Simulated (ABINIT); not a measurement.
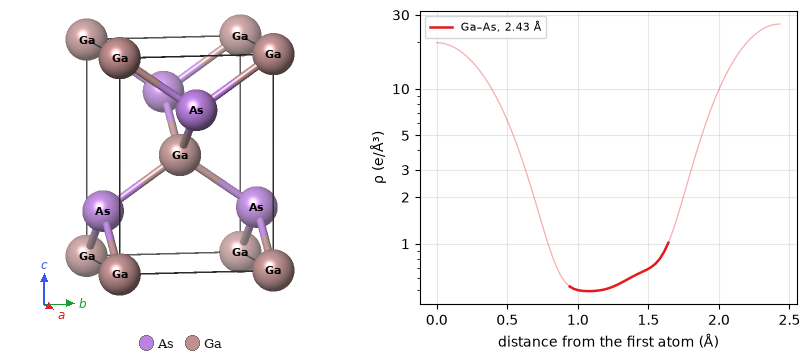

GaAs. Valence pseudo-density along straight lines between neighbouring atoms. Thin, pale parts lie inside the atomic spheres. The structure is drawn too.

Space group I-4m2; computed pressure about 5 GPa in this cell.

Computed with ABINIT, Kohn-Sham DFT of a periodic cell, PBE, JTH PAW PBE v2.0.

The density is the valence pseudo-density of a PAW calculation; it isn't the true density close to the nuclei.

Input file:

```
# Pseudopotentials
pp_dirpath "./"
pseudos "As.GGA_PBE-JTH.xml, Ga.GGA_PBE-JTH.xml"

# Structure
acell 3.9579938151 3.9579938151 3.9977696088 Angstrom
rprim
     0.0000000000     0.7142128391     0.6999285824
     0.7142128391     0.0000000000     0.6999285824
     0.7071067812     0.7071067812     0.0000000000
ntypat 2
znucl 33 31
natom 2
typat 1 2
xcart
     8.0129584431     8.0129584431     7.8526992742
     0.0000000000     0.0000000000     0.0000000000
chkprim 0
chksymtnons 0
tolsym 1.0e-6

# Plane-wave basis
ecut 462.593566 eV
pawecutdg 34.0
pawxcdev 0

# k points
kptopt 1
ngkpt 8 8 8
nshiftk 1
shiftk 0.0 0.0 0.0

# Exchange and correlation
ixc 11

# Bands and occupations
nband 18
occopt 3
tsmear 0.05 eV

# SCF cycle
nstep 100
tolvrs 1.0e-9

# Output
iomode 3
prtwf 0
prteig 0
prtebands 0
enunit 1
prtden 1
prtvha 1
prtvclmb 1
prtpot 1
```

Launched as:

```sh
abinit run.abi > log 2>&1
```

Below, planes, directions and counts refer to the conventional cell (a = 4.00 Å, b = 4.00 Å, c = 5.54 Å, α = 90.00°, β = 90.00°, γ = 90.00°).

What can be read from the curves?

Ga–As (2.43 Å): ρ is about 0.52 e/Å³ halfway.

Cost: the PBE single point behind this (2 atoms in its input) needed 41 s of wall time on one thread of Arm Neoverse V1. The host was shared with other jobs.
